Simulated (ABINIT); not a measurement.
# LiTaO3 (R3c): G0W0 with ABINIT, start to end, part 2 of 3

Aim: the G0W0 gap of LiTaO3 (R3c) on PBE, step by step.

ABINIT 10.8.3; PBE and many-body steps on it, plane waves. Known limits of the many-body steps: not at the basis limit; no spin-orbit coupling; coarse k mesh.

So far. Step 2 (Ground state): The gap is indirect, with the least direct gap 0.02 eV higher.

**3. Bands along the symmetry lines**

Level of this step: DFT, PBE, plane waves, norm-conserving pseudopotentials (ABINIT).

The cheap functional maps the bands first; the places of the edges decide which points the dearer methods must see.

The input, run.abi:

```
acell 3*1.0 Angstrom
rprim 
  2.576999999999 1.487831643701 4.594333333300
  -2.576999999999 1.487831643701 4.594333333300
  -0.000000000000 -2.975663287402 4.594333333300
ntypat 3
znucl 3 73 8
natom 10
typat 1 1 2 2 3 3 3 3 3 3
xred 
  0.280800000000 0.280800000000 0.280800000000
  0.780800000000 0.780800000000 0.780800000000
  0.000900000000 0.000900000000 0.000900000000
  0.500900000000 0.500900000000 0.500900000000
  0.119270000000 0.363700000000 0.726430000000
  0.726430000000 0.119270000000 0.363700000000
  0.363700000000 0.726430000000 0.119270000000
  0.226430000000 0.863700000000 0.619270000000
  0.863700000000 0.619270000000 0.226430000000
  0.619270000000 0.226430000000 0.863700000000
pp_dirpath "pseudos"
pseudos "Li.upf, Ta.upf, O.upf"
ecut 36
iscf -2
irdden 1
kptopt 0
nkpt 31
kpt 
  0.00000000 0.00000000 0.00000000
  -0.12500000 -0.12500000 -0.12500000
  -0.25000000 -0.25000000 -0.25000000
  -0.37500000 -0.37500000 -0.37500000
  -0.50000000 -0.50000000 -0.50000000
  -0.50000000 -0.43414546 -0.56585454
  -0.50000000 -0.36829091 -0.63170909
  -0.50000000 -0.30243636 -0.69756363
  -0.50000000 -0.23658182 -0.76341818
  -0.23658182 0.23658182 -0.50000000
  -0.17743636 0.17743636 -0.50000000
  -0.11829091 0.11829091 -0.50000000
  -0.05914546 0.05914546 -0.50000000
  0.00000000 0.00000000 -0.50000000
  0.00000000 0.00000000 -0.37500000
  0.00000000 0.00000000 -0.25000000
  0.00000000 0.00000000 -0.12500000
  0.00000000 0.00000000 0.00000000
  0.00000000 0.09207273 -0.09207273
  0.00000000 0.18414546 -0.18414546
  0.00000000 0.27621818 -0.27621818
  -0.00000000 0.36829091 -0.36829091
  -0.36829091 0.00000000 -0.63170909
  -0.40121818 0.00000000 -0.59878182
  -0.43414546 0.00000000 -0.56585454
  -0.46707273 0.00000000 -0.53292727
  -0.50000000 0.00000000 -0.50000000
  -0.37500000 0.00000000 -0.37500000
  -0.25000000 0.00000000 -0.25000000
  -0.12500000 0.00000000 -0.12500000
  0.00000000 0.00000000 0.00000000
istwfk *1
nband 48
nbdbuf 9
tolwfr 1e-07
nstep 50
prtwf 0
prtvol 0
indata_prefix "in"
outdata_prefix "out"
tmpdata_prefix "tmp"
```

On the command line:

```console
$ OMP_NUM_THREADS=1 mpirun -n 8 abinit run.abi > log
```

Numbers of over 12 decimals in the logs are rounded to 6 here.

The program printed:

```text
.Version 10.8.3 of ABINIT. v10.8.2 released Aug 2026.

 Symmetries : space group R3 c (#161); Bravais hR (rhombohedral)
[... echo of the input left out ...]
== DATASET  1 ==================================================================
-   mpi_nproc: 8, omp_nthreads: 1 (-1 if OMP is not activated)

--- !DatasetInfo
iteration_state: {dtset: 1, }
dimensions: {natom: 10, nkpt: 31, mband: 48, nsppol: 1, nspinor: 1, nspden: 1, mpw: 7380, }
cutoff_energies: {ecut:  36.0, pawecutdg:  -1.0, }
electrons: {nelect:   6.80000000E+01, charge:   0.00000000E+00, occopt:   1.00000000E+00, tsmear:   1.00000000E-02, }

 Real(R)+Recip(G) space primitive vectors, cartesian coordinates (Bohr,Bohr^-1):
 R(1)=  4.8698242  2.8115943  8.6820317  G(1)=  0.1026731  0.0592783  0.0383935
 R(2)= -4.8698242  2.8115943  8.6820317  G(2)= -0.1026731  0.0592783  0.0383935
 R(3)=  0.0000000 -5.6231887  8.6820317  G(3)=  0.0000000 -0.1185567  0.0383935
 Unit cell volume ucvol=  7.1324472E+02 bohr^3
 Angles (23,13,12)=  5.61709503E+01  5.61709503E+01  5.61709503E+01 degrees

 getcut: wavevector=  0.0000  0.0000  0.0000  ngfft=  60  60  60
         ecut(hartree)=     36.000   => boxcut(ratio)=   2.14780

--- Pseudopotential description ------------------------------------------------
- Li Generated using ONCVPSP code by D. R. Hamann
-  3.00000   3.00000  171031                  znucl, zion, pspdat
12 -101130 1 -1 1944                          pspcod,pspxc,lmax,lloc,mmax
     nproj     2     2     0     0
  pspatm : epsatm=    2.74360059
         --- l  ekb(1:nproj) -->
             0   -4.951544   -1.544797
             1   -2.250661   -0.474685
 pspatm: atomic psp has been read  and splines computed

- Ta Generated using ONCVPSP code by D. R. Hamann
- 73.00000  13.00000  171031                  znucl, zion, pspdat
12 -101130 3 -1 1450                          pspcod,pspxc,lmax,lloc,mmax
     nproj     2     2     2     2
  pspatm : epsatm=   21.68614695
         --- l  ekb(1:nproj) -->
             0   11.105324    1.407094
[...]
pspatm: atomic psp has been read  and splines computed

- O Generated using ONCVPSP code by D. R. Hamann
-  8.00000   6.00000  171031                  znucl, zion, pspdat
12 -101130 2 -1 936                           pspcod,pspxc,lmax,lloc,mmax
     nproj     2     2     1     0
  pspatm : epsatm=    6.19545534
         --- l  ekb(1:nproj) -->
[...]
2   -1.331955
 pspatm: atomic psp has been read  and splines computed

--------------------------------------------------------------------------------

================================================================================
 prteigrs : about to open file out_EIG
 Non-SCF case, kpt    1 (  0.00000  0.00000  0.00000), residuals and eigenvalues=
  3.81E-08  4.11E-08  3.12E-08  1.52E-08  2.36E-08  8.87E-08  5.55E-08  2.58E-08
[...]
4.8910E-01  5.4301E-01  5.8181E-01  5.8205E-01  6.2528E-01  6.2998E-01

--- !ResultsGS
iteration_state: {dtset: 1, }
comment   : Summary of ground state results
lattice_vectors:
- [  4.8698242,   2.8115943,   8.6820317, ]
- [ -4.8698242,   2.8115943,   8.6820317, ]
- [ -0.0000000,  -5.6231887,   8.6820317, ]
lattice_lengths: [  10.34398,   10.34398,   10.34398, ]
lattice_angles: [ 56.171,  56.171,  56.171, ] # degrees, (23, 13, 12)
lattice_volume:   7.1324472E+02
convergence: {deltae:  0.000E+00, res2:  0.000E+00, residm:  9.997E-08, diffor:  0.000E+00, }
etotal    :  -2.44361160E+02
entropy   :   0.00000000E+00
fermie    :   1.58381144E-01
cartesian_stress_tensor: null
pressure_GPa: null
xred      :
- [  2.8080E-01,   2.8080E-01,   2.8080E-01, Li]
- [  7.8080E-01,   7.8080E-01,   7.8080E-01, Li]
- [  9.0000E-04,   9.0000E-04,   9.0000E-04, Ta]
- [  5.0090E-01,   5.0090E-01,   5.0090E-01, Ta]
- [  1.1927E-01,   3.6370E-01,   7.2643E-01,  O]
- [  7.2643E-01,   1.1927E-01,   3.6370E-01,  O]
- [  3.6370E-01,   7.2643E-01,   1.1927E-01,  O]
- [  2.2643E-01,   8.6370E-01,   6.1927E-01,  O]
- [  8.6370E-01,   6.1927E-01,   2.2643E-01,  O]
- [  6.1927E-01,   2.2643E-01,   8.6370E-01,  O]
cartesian_forces: null
force_length_stats: {min: null, max: null, mean: null, }

 Integrated electronic density in atomic spheres:
 ------------------------------------------------
 Atom  Sphere_radius  Integrated_density
[...]
================================================================================

 ----iterations are completed or convergence reached----

 Mean square residual over all n,k,spin=   51.018E-09; max=  99.973E-09
 reduced coordinates (array xred) for   10 atoms
[...]
0.863700000000      0.619270000000      0.226430000000
       0.619270000000      0.226430000000      0.863700000000

 cartesian coordinates (angstrom) at end:
    1     -0.000000    -0.000000     3.870266
    2      0.000000     0.000000    10.761766
    3     -0.000000    -0.000000     0.012405
[...]
9      0.629896     1.532630     7.853553
   10      1.012349    -1.311821     7.853553
 length scales=  1.889726125908  1.889726125908  1.889726125908 bohr
              =  1.000000000000  1.000000000000  1.000000000000 angstroms
 prteigrs : about to open file out_EIG
 Eigenvalues (hartree) for nkpt=  31  k points:
 kpt#   1, nband= 48, wtk=  1.00000, kpt=  0.0000  0.0000  0.0000 (reduced coord)
[...]
kpt#   2, nband= 48, wtk=  1.00000, kpt= -0.1250 -0.1250 -0.1250 (reduced coord)
[...]
kpt#   3, nband= 48, wtk=  1.00000, kpt= -0.2500 -0.2500 -0.2500 (reduced coord)
[...]
kpt#  30, nband= 48, wtk=  1.00000, kpt= -0.1250  0.0000 -0.1250 (reduced coord)
[...]
kpt#  31, nband= 48, wtk=  1.00000, kpt=  0.0000  0.0000  0.0000 (reduced coord)
[...]
0.15764    0.15764    0.30279    0.30279    0.31527    0.37741    0.37741    0.39748
   0.41669    0.48910    0.48910    0.54301    0.58181    0.58205    0.62528    0.62998

== END DATASET(S) ==============================================================
================================================================================

 -outvars: echo values of variables after computation  --------
            nband          48
             nkpt          31
          spgroup         161
 [... the other variables as echoed above ...]

 Calculation completed.
```

It took 30 s on 8 MPI ranks of Arm Neoverse V2, shared host; peak memory 0.81 GiB; 4 min of CPU time.

This step gave:

| Quantity | Value |
| --- | --- |
| gap | 3.931 eV |
| k of the valence top | -0.125, -0.125, -0.125 |
| k of the conduction bottom | 0, 0, 0 |
| least direct gap | 3.950 eV |

The gap is 3.931 eV, +0.002 eV from the run before at this level.

Electronic bands along the path, in eV, zero at the top of the highest filled band:

```
     point  band 31  band 32  band 33  band 34  band 35  band 36  band 37  band 38
         Γ    -0.49    -0.37    -0.02    -0.02     3.93     3.93     4.27     5.96
         T    -0.29    -0.29    -0.29    -0.29     5.29     5.29     5.57     5.57
        H2    -0.69    -0.69    -0.30    -0.30     4.48     4.48     5.32     5.32
jump to H0    -0.69    -0.69    -0.30    -0.30     4.48     4.48     5.32     5.32
         L    -0.35    -0.35    -0.24    -0.24     4.71     4.71     5.37     5.37
         Γ    -0.49    -0.37    -0.02    -0.02     3.93     3.93     4.27     5.96
        S0    -0.82    -0.51    -0.43    -0.15     4.12     4.65     5.30     5.36
jump to S2    -0.82    -0.51    -0.43    -0.15     4.12     4.65     5.30     5.36
         F    -0.87    -0.57    -0.44    -0.25     3.99     4.63     5.22     5.29
         Γ    -0.49    -0.37    -0.02    -0.02     3.93     3.93     4.27     5.96
```

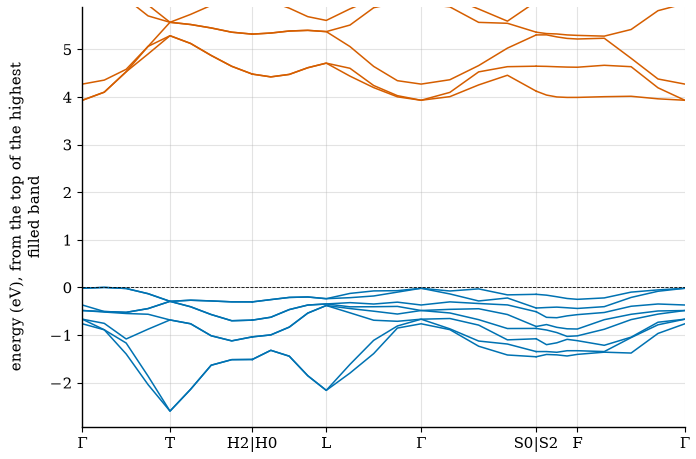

Electronic bands along the path; lines of filled and empty bands in two colours.

**4. Empty states on the mesh, 2×2×2 mesh, 569 bands**

The sums over transitions need many empty states on a uniform mesh; this step solves for them.

The input, run.abi:

```
acell 3*1.0 Angstrom
rprim 
  2.576999999999 1.487831643701 4.594333333300
  -2.576999999999 1.487831643701 4.594333333300
  -0.000000000000 -2.975663287402 4.594333333300
ntypat 3
znucl 3 73 8
natom 10
typat 1 1 2 2 3 3 3 3 3 3
xred 
  0.280800000000 0.280800000000 0.280800000000
  0.780800000000 0.780800000000 0.780800000000
  0.000900000000 0.000900000000 0.000900000000
  0.500900000000 0.500900000000 0.500900000000
  0.119270000000 0.363700000000 0.726430000000
  0.726430000000 0.119270000000 0.363700000000
  0.363700000000 0.726430000000 0.119270000000
  0.226430000000 0.863700000000 0.619270000000
  0.863700000000 0.619270000000 0.226430000000
  0.619270000000 0.226430000000 0.863700000000
pp_dirpath "pseudos"
pseudos "Li.upf, Ta.upf, O.upf"
ecut 36
ngkpt 2 2 2
nshiftk 1
shiftk 0 0 0
kptopt 1
chksymbreak 0
iscf -2
irdden 1
istwfk *1
nband 569
nbdbuf 50
tolwfr 1e-09
nstep 60
prtvol 0
indata_prefix "in"
outdata_prefix "out"
tmpdata_prefix "tmp"
```

On the command line:

```console
$ OMP_NUM_THREADS=2 mpirun -n 4 abinit run.abi > log
```

The program printed:

```text
.Version 10.8.3 of ABINIT. v10.8.2 released Aug 2026.

 Symmetries : space group R3 c (#161); Bravais hR (rhombohedral)
[... echo of the input left out ...]
== DATASET  1 ==================================================================
-   mpi_nproc: 4, omp_nthreads: 2 (-1 if OMP is not activated)

--- !DatasetInfo
iteration_state: {dtset: 1, }
dimensions: {natom: 10, nkpt: 4, mband: 569, nsppol: 1, nspinor: 1, nspden: 1, mpw: 7372, }
cutoff_energies: {ecut:  36.0, pawecutdg:  -1.0, }
electrons: {nelect:   6.80000000E+01, charge:   0.00000000E+00, occopt:   1.00000000E+00, tsmear:   1.00000000E-02, }

 Real(R)+Recip(G) space primitive vectors, cartesian coordinates (Bohr,Bohr^-1):
 R(1)=  4.8698242  2.8115943  8.6820317  G(1)=  0.1026731  0.0592783  0.0383935
 R(2)= -4.8698242  2.8115943  8.6820317  G(2)= -0.1026731  0.0592783  0.0383935
 R(3)=  0.0000000 -5.6231887  8.6820317  G(3)=  0.0000000 -0.1185567  0.0383935
 Unit cell volume ucvol=  7.1324472E+02 bohr^3
 Angles (23,13,12)=  5.61709503E+01  5.61709503E+01  5.61709503E+01 degrees

 getcut: wavevector=  0.0000  0.0000  0.0000  ngfft=  60  60  60
         ecut(hartree)=     36.000   => boxcut(ratio)=   2.14780

--- Pseudopotential description ------------------------------------------------
- Li Generated using ONCVPSP code by D. R. Hamann
-  3.00000   3.00000  171031                  znucl, zion, pspdat
12 -101130 1 -1 1944                          pspcod,pspxc,lmax,lloc,mmax
     nproj     2     2     0     0
  pspatm : epsatm=    2.74360059
         --- l  ekb(1:nproj) -->
             0   -4.951544   -1.544797
             1   -2.250661   -0.474685
 pspatm: atomic psp has been read  and splines computed

- Ta Generated using ONCVPSP code by D. R. Hamann
- 73.00000  13.00000  171031                  znucl, zion, pspdat
12 -101130 3 -1 1450                          pspcod,pspxc,lmax,lloc,mmax
     nproj     2     2     2     2
  pspatm : epsatm=   21.68614695
         --- l  ekb(1:nproj) -->
             0   11.105324    1.407094
[...]
pspatm: atomic psp has been read  and splines computed

- O Generated using ONCVPSP code by D. R. Hamann
-  8.00000   6.00000  171031                  znucl, zion, pspdat
12 -101130 2 -1 936                           pspcod,pspxc,lmax,lloc,mmax
     nproj     2     2     1     0
  pspatm : epsatm=    6.19545534
         --- l  ekb(1:nproj) -->
[...]
2   -1.331955
 pspatm: atomic psp has been read  and splines computed

--------------------------------------------------------------------------------

================================================================================
 prteigrs : about to open file out_EIG
 Non-SCF case, kpt    1 (  0.00000  0.00000  0.00000), residuals and eigenvalues=
  2.33E-11  8.39E-10  6.28E-11  5.24E-11  2.57E-11  7.47E-10  9.48E-10  2.48E-11
[...]
-2.3013E+00 -2.3011E+00 -1.4078E+00 -1.4077E+00 -1.0757E+00 -1.0757E+00
 -1.0745E+00 -1.0715E+00 -1.0715E+00 -1.0696E+00 -4.7852E-01 -4.4571E-01
 -4.4571E-01 -4.0984E-01 -4.0433E-01 -4.0433E-01 -1.4709E-02 -1.2633E-02
[...]
5.9353E+00  5.9353E+00  5.9548E+00  5.9733E+00  5.9733E+00  5.9986E+00
  6.0167E+00  6.0169E+00  6.0434E+00  6.0596E+00  6.0667E+00  6.0679E+00
  6.0705E+00  6.0755E+00  6.0806E+00  6.1032E+00  6.1495E+00
 prteigrs : prtvol=0 or 1, do not print more k-points.

--- !ResultsGS
iteration_state: {dtset: 1, }
comment   : Summary of ground state results
lattice_vectors:
- [  4.8698242,   2.8115943,   8.6820317, ]
- [ -4.8698242,   2.8115943,   8.6820317, ]
- [ -0.0000000,  -5.6231887,   8.6820317, ]
lattice_lengths: [  10.34398,   10.34398,   10.34398, ]
lattice_angles: [ 56.171,  56.171,  56.171, ] # degrees, (23, 13, 12)
lattice_volume:   7.1324472E+02
convergence: {deltae:  0.000E+00, res2:  0.000E+00, residm:  9.988E-10, diffor:  0.000E+00, }
etotal    :  -2.44361160E+02
entropy   :   0.00000000E+00
fermie    :   1.58381144E-01
cartesian_stress_tensor: null
pressure_GPa: null
xred      :
- [  2.8080E-01,   2.8080E-01,   2.8080E-01, Li]
- [  7.8080E-01,   7.8080E-01,   7.8080E-01, Li]
- [  9.0000E-04,   9.0000E-04,   9.0000E-04, Ta]
- [  5.0090E-01,   5.0090E-01,   5.0090E-01, Ta]
- [  1.1927E-01,   3.6370E-01,   7.2643E-01,  O]
- [  7.2643E-01,   1.1927E-01,   3.6370E-01,  O]
- [  3.6370E-01,   7.2643E-01,   1.1927E-01,  O]
- [  2.2643E-01,   8.6370E-01,   6.1927E-01,  O]
- [  8.6370E-01,   6.1927E-01,   2.2643E-01,  O]
- [  6.1927E-01,   2.2643E-01,   8.6370E-01,  O]
cartesian_forces: null
force_length_stats: {min: null, max: null, mean: null, }

 Integrated electronic density in atomic spheres:
 ------------------------------------------------
 Atom  Sphere_radius  Integrated_density
[...]
================================================================================

 ----iterations are completed or convergence reached----

 Mean square residual over all n,k,spin=   39.388E-11; max=  99.881E-11
 reduced coordinates (array xred) for   10 atoms
[...]
0.863700000000      0.619270000000      0.226430000000
       0.619270000000      0.226430000000      0.863700000000

 cartesian coordinates (angstrom) at end:
    1     -0.000000    -0.000000     3.870266
    2      0.000000     0.000000    10.761766
    3     -0.000000    -0.000000     0.012405
[...]
9      0.629896     1.532630     7.853553
   10      1.012349    -1.311821     7.853553
 length scales=  1.889726125908  1.889726125908  1.889726125908 bohr
              =  1.000000000000  1.000000000000  1.000000000000 angstroms
 prteigrs : about to open file out_EIG
 Eigenvalues (hartree) for nkpt=   4  k points:
 kpt#   1, nband=569, wtk=  0.12500, kpt=  0.0000  0.0000  0.0000 (reduced coord)
[...]
5.93526    5.93526    5.95477    5.97327    5.97329    5.99860    6.01674    6.01688
   6.04339    6.05960    6.06669    6.06793    6.07051    6.07545    6.08058    6.10322
   6.14954
 prteigrs : prtvol=0 or 1, do not print more k-points.

== END DATASET(S) ==============================================================
================================================================================

 -outvars: echo values of variables after computation  --------
            nband         569
             nkpt           4
          spgroup         161
 [... the other variables as echoed above ...]

 Calculation completed.
```

Wall time 3.6 min (4 MPI ranks); peak memory 0.68 GiB; 23 min of CPU time.

This step gave:

```yaml
gap: 3.950 eV
k_of_the_valence_top: 0, 0, 0
k_of_the_conduction_bottom: 0, 0, 0
least_direct_gap: 3.950 eV
k_points_computed: 4
lowest_point_of_the_top_converged_band_above_the_valence_top: 149.2150 eV
```

On this mesh the gap is 3.950 eV.

**5. Screening, 2×2×2 mesh, 519 bands, screening to 201.4 eV**

The RPA dielectric matrix is built and inverted for each q.

This step: RPA screening on PBE, plane waves, norm-conserving pseudopotentials.

Edit run.abi of step 4 so:

```diff
@@ -28,10 +28,11 @@
 chksymbreak 0
-iscf -2
-irdden 1
 istwfk *1
-nband 569
-nbdbuf 50
-tolwfr 1e-09
-nstep 60
-prtvol 0
+occopt 1
+irdwfk 1
+optdriver 3
+nband 519
+ecuteps 7.4
+inclvkb 2
+awtr 1
+symchi 1
 indata_prefix "in"
```

On the command line:

```console
$ OMP_NUM_THREADS=1 mpirun -n 8 abinit run.abi > log
```

The program printed:

```text
.Version 10.8.3 of ABINIT. v10.8.2 released Aug 2026.

 Symmetries : space group R3 c (#161); Bravais hR (rhombohedral)
[... echo of the input left out ...]
== DATASET  1 ==================================================================
-   mpi_nproc: 8, omp_nthreads: 1 (-1 if OMP is not activated)

--- !DatasetInfo
iteration_state: {dtset: 1, }
dimensions: {natom: 10, nkpt: 4, mband: 519, nsppol: 1, nspinor: 1, nspden: 1, mpw: 7372, }
cutoff_energies: {ecut:  36.0, pawecutdg:  -1.0, }
electrons: {nelect:   6.80000000E+01, charge:   0.00000000E+00, occopt:   1.00000000E+00, tsmear:   1.00000000E-02, }

 SCREENING: Calculation of the susceptibility and dielectric matrices

 Based on a program developped by R.W. Godby, V. Olevano, G. Onida, and L. Reining.
 Incorporated in ABINIT by V. Olevano, G.-M. Rignanese, and M. Torrent.
.Using double precision arithmetic ; gwpc =  8

[... cell and pseudopotentials left out ...]
--------------------------------------------------------------------------------

 ==== K-mesh for the wavefunctions ====
 Number of points in the irreducible wedge :     4
[... list of points left out ...]
 Together with  6 symmetry operations and time-reversal symmetry
 yields     8 points in the full Brillouin Zone.

 ==== Q-mesh for the screening function ====
 Number of points in the irreducible wedge :     4
[... list of points left out ...]
 Together with  6 symmetry operations and time-reversal symmetry
 yields     8 points in the full Brillouin Zone.

 setmesh: FFT mesh size selected  =    48x   48x   48
          total number of points  =       110592

 vcoul_init : cutoff-mode = AUXILIARY_FUNCTION
 q-points for optical limit:   1
     1)      0.000010    0.000020    0.000030

- screening: taking advantage of time-reversal symmetry
- Maximum band index for partially occupied states nbvw = 34
- Remaining bands to be divided among processors   nbcw = 485
- Number of bands treated by each node ~60

 Number of electrons calculated from density =   68.0000; Expected =   68.0000
 average of density, n =  0.095339
 r_s =    1.3579
 omega_plasma =   29.7845 [eV]

 calculating chi0 at frequencies [eV] :
  1    0.000000E+00    0.000000E+00
  2    0.000000E+00    2.978453E+01

--------------------------------------------------------------------------------
  q-point number  1        q = ( 0.000000, 0.000000, 0.000000) [r.l.u.]
--------------------------------------------------------------------------------
[... chi0 elements left out ...]
 For q-point:  0.000010 0.000020 0.000030
  dielectric constant =   5.0327
  dielectric constant without local fields =   5.4897

  Average fulfillment of the sum rule on Im[epsilon] for q-point    1 :     89.53  [%]
[... wings left out ...]
  q-point number  2        q = ( 0.500000, 0.000000, 0.000000) [r.l.u.]
--------------------------------------------------------------------------------
[... chi0 elements left out ...]
  Average fulfillment of the sum rule on Im[epsilon] for q-point    2 :     91.86  [%]

 [... 2 further q-points ...]
```

It took 2.8 min on 8 MPI ranks; peak memory 7.1 GiB; 22 min of CPU time.

This step gave:

```
ε∞ with local fields, on this mesh, along the program's q direction : 5.033
the same without local fields                                       : 5.490
plasma frequency                                                    : 29.78 eV
plane waves in the screening matrix                                 : 683
```

Local fields lower ε∞ by 8 %. On a Γ-centred mesh this coarse the value itself is usually too large, while a short band sum pulls it down.

(Part 2 of 3 ends here.)

[Paths, hosts, dates, memory and timing lines, banners, echoed tables and standing remarks are left out of the program output.]

[Logs are printed without paths, hosts, clocks, repeated set-up lines and the standing remarks that a program may print on its own settings, such as how far it seeks lower states.]

[Runs of the session that timed out or met a known fault of the program may be left out.]

[Hosts, paths, dates, database ids (printed as entryN), source tags and the programs' standing remarks are cut or masked in the printed files.]

[G0W0 gaps are taken among the corrected bands and points alone; a level outside them can change the order at an edge.]

[Where the unnamed code stands beside ABINIT at settings called matched, ABINIT's density can come from a denser mesh and the files from another edition; pairs whose starting gaps differed by over 0.03 eV were left out, so agreement reads better than it is.]
